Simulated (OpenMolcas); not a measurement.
# C2H3Al (SMILES C#[C][AlH2]): a chain of runs, part 3 of 3

OpenMolcas 26.06. The steps go on from the part before.

## Step 6: An energy scan at MC-PDFT[tPBE](2,2)/ANO-R1 (sfX2C) (run 5)

Contents of step5.inp:

```
>>> COPY $CurrDir/step2.RasOrb $Project.RasOrb
>>> ForEach K in (1, 2, 3, 4, 5, 6, 7, 8, 9)
&GATEWAY
Coord = $CurrDir/point$K.xyz
Basis = ANO-R1
Group = NoSym
&SEWARD
&RASSCF
FileOrb = $Project.RasOrb
Spin = 1
Nactel = 2 0 0
Inactive = 13
Ras2 = 2
OrbListing = Nothing
OrbAppear = Compact
&MCPDFT
KSDFT = T:PBE
>>> EndDo
```

Run with:

```console
$ export MOLCAS_MEM=1860
$ pymolcas step5.inp > step5.log
```

The log of the run:

```text
--- Start Module: gateway ---

                                              &GATEWAY

                       available to each process: 1.9 GB of memory, 1 thread

++    Symmetry information:
      ---------------------

                    Character Table for C1

                             E
                    a        1  x, y, xy, Rz, z, xz, Ry, yz, Rx, I
--

++    Basis set information:
      ----------------------

      Basis set label: C.ANO-R...3S2P1D.

      Electronic valence basis set:
      ------------------
      Associated Effective Charge   6.000000 au
      Associated Actual Charge      6.000000 au
      Nuclear Model: Finite nucleus - Gaussian distribution
        Gaussian exponent, Xi/bohr**(-2):  6.80775E+08

      Shell  nPrim  nBasis  Cartesian Spherical Contaminant
         s      12       3        X
         p       7       2        X
         d       3       1                 X

      Basis set label: AL.ANO-R...4S3P1D.

      Electronic valence basis set:
      ------------------
      Associated Effective Charge  13.000000 au
      Associated Actual Charge     13.000000 au
      Nuclear Model: Finite nucleus - Gaussian distribution
        Gaussian exponent, Xi/bohr**(-2):  4.43360E+08

      Shell  nPrim  nBasis  Cartesian Spherical Contaminant
         s      16       4        X
         p      11       3        X
         d       7       1                 X

      Basis set label: H.ANO-R...2S1P.

      Electronic valence basis set:
      ------------------
      Associated Effective Charge   1.000000 au
      Associated Actual Charge      1.000000 au
      Nuclear Model: Finite nucleus - Gaussian distribution
        Gaussian exponent, Xi/bohr**(-2):  2.12482E+09

      Shell  nPrim  nBasis  Cartesian Spherical Contaminant
         s       7       2        X
         p       4       1        X
--

++    Molecular structure info:
      -------------------------

                    ************************************************
                    **** Cartesian Coordinates / bohr, angstrom ****
                    ************************************************

     Center  Label                x              y              z                     x              y              z
        1      C1              -1.348745      -2.966207      -0.787029             -0.713725      -1.569649      -0.416478
        2      C2              -0.353426      -0.937775      -0.424391             -0.187025      -0.496249      -0.224578
        3      AL3              1.216747       2.252839       0.144795              0.643875       1.192151       0.076622
        4      H4              -2.225956      -4.752943      -1.106960             -1.177925      -2.515149      -0.585778
        5      H5               2.563791       3.410389      -1.871774              1.356700       1.804700      -0.990500
        6      H6               0.974485       3.514798       2.839544              0.515675       1.859951       1.502622

                    ***************************************
                    *    InterNuclear Distances / bohr    *
                    ***************************************

               1 C1            2 C2            3 AL3           4 H4            5 H5            6 H6
    1 C1       0.000000
    2 C2       2.288384        0.000000
    3 AL3      5.889693        3.601310        0.000000
    4 H4       2.016006        4.304390        7.905699        0.000000
    5 H5       7.559470        5.432458        2.687191        9.495609        0.000000
    6 H6       7.781571        5.678206        2.985449        9.704290        4.973260        0.000000

                    *******************************************
                    *    InterNuclear Distances / angstrom    *
                    *******************************************

               1 C1            2 C2            3 AL3           4 H4            5 H5            6 H6
    1 C1       0.000000
    2 C2       1.210961        0.000000
    3 AL3      3.116691        1.905731        0.000000
    4 H4       1.066824        2.277785        4.183516        0.000000
    5 H5       4.000299        2.874733        1.422000        5.024860        0.000000
    6 H6       4.117830        3.004777        1.579832        5.135289        2.631736        0.000000

                    **************************************
                    *    Valence Bond Angles / degree    *
                    **************************************
                          Atom centers                 Phi
                      2 C2       1 C1       4 H4       179.98
                      5 H5       3 AL3      6 H6       122.41
--

            Nuclear Potential Energy             69.97593220 au

--- Stop Module: gateway /rc=_RC_ALL_IS_WELL_ ---

--- Start Module: seward ---

                                              &SEWARD

                       available to each process: 1.9 GB of memory, 1 thread

               SEWARD will generate:
                  Multipole Moment integrals up to order  2
                  Kinetic Energy integrals
                  Nuclear Attraction integrals (finite nuclei - Gaussian type)
                  One-Electron Hamiltonian integrals
                  Velocity integrals
                  Relativistic X2C integrals
                  Orbital angular momentum around (  0.2542   0.2986  -0.1994 )
                  Velocity quadrupole around (  0.2542   0.2986  -0.1994 )
                  Atomic mean-field integrals
                  Two-Electron Repulsion integrals

[... 113 lines left out ...]
      Convergence after 10 iterations
[... 12 lines left out ...]
      conf/sym  11     Coeff  Weight
[... 14 lines left out ...]
      RASSCF energy for state  1                   -319.79987183
[... 42 lines left out ...]
      Dipole Moment (debye):
[... 109 lines left out ...]
      Wave function energy weight                0.00
[... 236 lines left out ...]
      Nuclear repulsion energy =   69.40963033
[... 89 lines left out ...]
      printout of CI-coefficients larger than  0.05 for root  1
[... 9 lines left out ...]
      *                                                    Final results                                                     *
[... 19 lines left out ...]
::    RASSCF root number  1 Total energy:   -319.80798998
[... 83 lines left out ...]
      Spin density orbitals for root   1 are written to the SPDORB.1 file
[... 117 lines left out ...]
      Total MCPDFT energy for state   1                                  -320.56987944
[... 252 lines left out ...]
      Convergence after 10 iterations
[... 12 lines left out ...]
      conf/sym  11     Coeff  Weight
[... 14 lines left out ...]
      RASSCF energy for state  1                   -319.80387324
[... 42 lines left out ...]
      Dipole Moment (debye):
[... 109 lines left out ...]
      Wave function energy weight                0.00
[... 234 lines left out ...]
      Nuclear repulsion energy =   68.35281351
[... 89 lines left out ...]
      printout of CI-coefficients larger than  0.05 for root  1
[... 9 lines left out ...]
      *                                                    Final results                                                     *
[... 19 lines left out ...]
::    RASSCF root number  1 Total energy:   -319.78720072
[... 83 lines left out ...]
      Spin density orbitals for root   1 are written to the SPDORB.1 file
[... 117 lines left out ...]
      Total MCPDFT energy for state   1                                  -320.54807368
[... 252 lines left out ...]
      Convergence after  9 iterations
[... 12 lines left out ...]
      conf/sym  11     Coeff  Weight
[... 14 lines left out ...]
      RASSCF energy for state  1                   -319.75967442
[... 42 lines left out ...]
      Dipole Moment (debye):
[... 109 lines left out ...]
      Wave function energy weight                0.00
[... 235 lines left out ...]
      Nuclear repulsion energy =   67.15822034
[... 89 lines left out ...]
      printout of CI-coefficients larger than  0.05 for root  1
[... 9 lines left out ...]
      *                                                    Final results                                                     *
[... 19 lines left out ...]
::    RASSCF root number  1 Total energy:   -319.72932431
[... 83 lines left out ...]
      Spin density orbitals for root   1 are written to the SPDORB.1 file
[... 117 lines left out ...]
      Total MCPDFT energy for state   1                                  -320.48597025
[... 251 lines left out ...]
      Convergence after 10 iterations
[... 12 lines left out ...]
      conf/sym  11     Coeff  Weight
[... 14 lines left out ...]
      RASSCF energy for state  1                   -319.70545253
[... 42 lines left out ...]
      Dipole Moment (debye):
[... 109 lines left out ...]
      Wave function energy weight                0.00
[... 235 lines left out ...]
      Nuclear repulsion energy =   66.10366199
[... 89 lines left out ...]
      printout of CI-coefficients larger than  0.05 for root  1
[... 9 lines left out ...]
      *                                                    Final results                                                     *
[... 19 lines left out ...]
::    RASSCF root number  1 Total energy:   -319.69174339
[... 83 lines left out ...]
      Spin density orbitals for root   1 are written to the SPDORB.1 file
[... 117 lines left out ...]
      Total MCPDFT energy for state   1                                  -320.44171393
[... 252 lines left out ...]
      Convergence after  9 iterations
[... 12 lines left out ...]
      conf/sym  11     Coeff  Weight
[... 14 lines left out ...]
      RASSCF energy for state  1                   -319.68707908
[... 42 lines left out ...]
      Dipole Moment (debye):
[... 14 lines left out ...]
++    LoProp analysis:
      ----------------

++    Static properties:
      ------------------

      LoProp Charges per center

                   C1       C2       AL3      H4       H5       H6
      Nuclear      6.0000   6.0000  13.0000   1.0000   1.0000   1.0000
      Electronic  -6.2809  -6.3279 -12.5103  -0.6933  -1.0048  -1.1827

      Total       -0.2809  -0.3279   0.4897   0.3067  -0.0048  -0.1827
--

      Natural Bond Order analysis for root number:  1

++    Natural Bond Order analysis
      ---------------------------
      Based on LoProp computed density
      -------------------------------------------------------------------------------------
      Atom A       Atom B       Bond Order
        C1           H4             0.778
      -------------------------------------------------------------------------------------
      NBO located      1.556 electrons involved in    1 bonds.
      NBO located      0.991 non-bonded electrons on atom C1
      NBO located      0.997 non-bonded electrons on atom C2
      NBO located      0.992 non-bonded electrons on atom AL3
      NBO located      0.997 non-bonded electrons on atom AL3
      NBO located      1.000 non-bonded electrons on atom AL3
      NBO located      0.999 non-bonded electrons on atom AL3
      NBO located      0.999 non-bonded electrons on atom AL3
      The remaining    7.297 electrons are to be considered as diffuse
--

--

      Average orbitals are written to the RASORB file
      Natural orbitals for root   1 are written to the RASORB.1 file
      Spin density orbitals for root   1 are written to the SPDORB.1 file

--- Stop Module: rasscf /rc=_RC_ALL_IS_WELL_ ---
--- Module rasscf spent 1 second ---

--- Start Module: mcpdft ---

                                              &MCPDFT

                       available to each process: 1.9 GB of memory, 1 thread

 ###############################################################################
 ###    WARNING: Deprecation warning: KSDF should be replaced                ###
 ###    with FUNC keyword                                                    ###
 ###############################################################################

++    Wave function specifications:
      -----------------------------

      Number of closed shell electrons          26
      Number of electrons in active shells       2
      Max number of holes in RAS1 space          0
      Max nr of electrons in RAS3 space          0
      Number of inactive orbitals               13
      Number of active orbitals                  2
      Number of secondary orbitals              46
      Spin quantum number                      0.0
      State symmetry                             1
      Number of CSFs                             3
      Number of RASSCF root(s) available         1
--

++    Orbital specifications:
      -----------------------

      Symmetry species                           1
                                                 a
      Frozen orbitals                            0
      Inactive orbitals                         13
      Active orbitals                            2
      RAS1 orbitals                              0
      RAS2 orbitals                              2
      RAS3 orbitals                              0
      Secondary orbitals                        46
      Deleted orbitals                           0
      Number of basis functions                 61
--

++    MCPDFT specifications:
      ----------------------

      Cholesky decomposition                     Off
      Type of calculation                        MC-PDFT
      On-Top Functional                          T:PBE
      Exchange scaling factor                    1.00
      Correlation scaling factor                 1.00
      Wave function energy weight                0.00
--

      Numerical integration parameters
      --------------------------------
      Radial quadrature type:                         MHL
      Size of radial grid:                            75
      Lebedev angular grid:                           29
      Angular grid pruned with the crowding factor:  3.00E+00
                                 and fading factor:  6.00E+00
      Screening threshold for integral computation:   1.00E-11
      Radial quadrature accuracy:                     1.00E-25
      Maximum batch size:                             128
      AO values are stored on disk

++    DFT functional specifications:
      ------------------------------
      Using Libxc version: 6.2.2
      Please cite the following reference:
      S. Lehtola, C. Steigemann, M. J.T. Oliveira, and M. A.L. Marques.,  SoftwareX 7, 1–5 (2018) doi:10.1016/j.softx.2017.11.002

      * Perdew, Burke & Ernzerhof
        - J. P. Perdew, K. Burke, and M. Ernzerhof.,  Phys. Rev. Lett. 77, 3865 (1996) doi:10.1103/PhysRevLett.77.3865
        - J. P. Perdew, K. Burke, and M. Ernzerhof.,  Phys. Rev. Lett. 78, 1396 (1997) doi:10.1103/PhysRevLett.78.1396
      * Perdew, Burke & Ernzerhof
        - J. P. Perdew, K. Burke, and M. Ernzerhof.,  Phys. Rev. Lett. 77, 3865 (1996) doi:10.1103/PhysRevLett.77.3865
        - J. P. Perdew, K. Burke, and M. Ernzerhof.,  Phys. Rev. Lett. 78, 1396 (1997) doi:10.1103/PhysRevLett.78.1396
--
   File JOBOLD not found -- use JOBIPH.
      The MO-coefficients are taken from the file:
      JOBIPH
 Reference MC-SCF energies taken from JOBIPH

++    MC-PDFT RESULTS, STATE 0001
      ---------------------------

      MCSCF reference energy                                             -319.68707908

      Integrated total density:                                                 28.000
      Integrated alpha density before functional transformation:                14.000
      Integrated  beta density before functional transformation:                14.000
      Integrated alpha density  after functional transformation:                14.971
      Integrated  beta density  after functional transformation:                13.029
      Integrated alpha tau     before functional transformation:                 0.000
      Integrated  beta tau     before functional transformation:                 0.000
      Integrated alpha tau      after functional transformation:                 0.000
      Integrated  beta tau      after functional transformation:                 0.000
      NOTE:
      Densities after transformation are intermediate quantities
      and should not be interpreted as real spin densities

      Exchange energy scaling factor                                          1.000000
      Correlation energy scaling factor                                       1.000000

      Integrated alpha exchange energy                                      -14.984959
      Integrated beta  exchange energy                                      -14.395990
      Integrated  correlation   energy                                       -0.894336

      Nuclear Repulsion energy                                             65.55072675
      CASSCF contribution energy                                         -290.16183359
      On-top energy                                                       -30.27528560

      Total MCPDFT energy for state   1                                  -320.43711919
--

::    MCPDFT root number  1 Total energy:   -320.43711919

--- Stop Module: mcpdft /rc=_RC_ALL_IS_WELL_ ---
--- Module mcpdft spent 1 second ---

>>> END FOREACH

.##################.
.# Happy landing! #.
.##################.

    Timing: Wall=81.63 User=72.24 System=8.80
```

Wall time 82 s (1 thread of Intel Xeon Platinum 8259CL at 2.50GHz (Skylake/Cascade Lake), shared host); peak memory 0.41 GiB.

The scan, from its lowest point:

| H5–Al3 (Å) | energy (kJ/mol) |
| --- | --- |
| 1.422 | 20.6 |
| 1.580 | 0.0 |
| 1.738 | 11.6 |
| 1.975 | 57.3 |
| 2.291 | 133.5 |
| 2.686 | 220.3 |
| 3.159 | 292.8 |
| 3.791 | 336.5 |
| 4.739 | 348.6 |

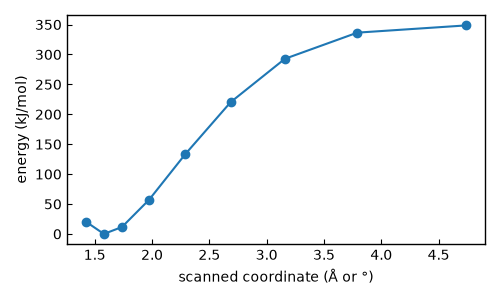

Energy along the scan.

## Step 7: Outcome

The summary covers parts 1 to 3.

```
                                                   quantity          value
                             run 1, HF/ANO-R0: total energy  -319.43249 Eh
                            run 1, HF/ANO-R0: dipole moment         2.74 D
                              run 1, HF/ANO-R0: HOMO energy      -12.03 eV
                              run 1, HF/ANO-R0: LUMO energy       -0.95 eV
                            run 1, HF/ANO-R0: HOMO–LUMO gap       11.08 eV
                    run 2, CASSCF(2,2)/ANO-R1: total energy  -319.80799 Eh
  run 2, CASSCF(2,2)/ANO-R1: dipole moment (CASSCF density)         0.51 D
       run 3, CASPT2(2,2)/ANO-R1: lowest energy of the scan  -320.11589 Eh
    run 4, SC-NEVPT2(2,2)/ANO-R1: lowest energy of the scan  -320.11202 Eh
run 5, MC-PDFT[tPBE](2,2)/ANO-R1: lowest energy of the scan  -320.56988 Eh
```
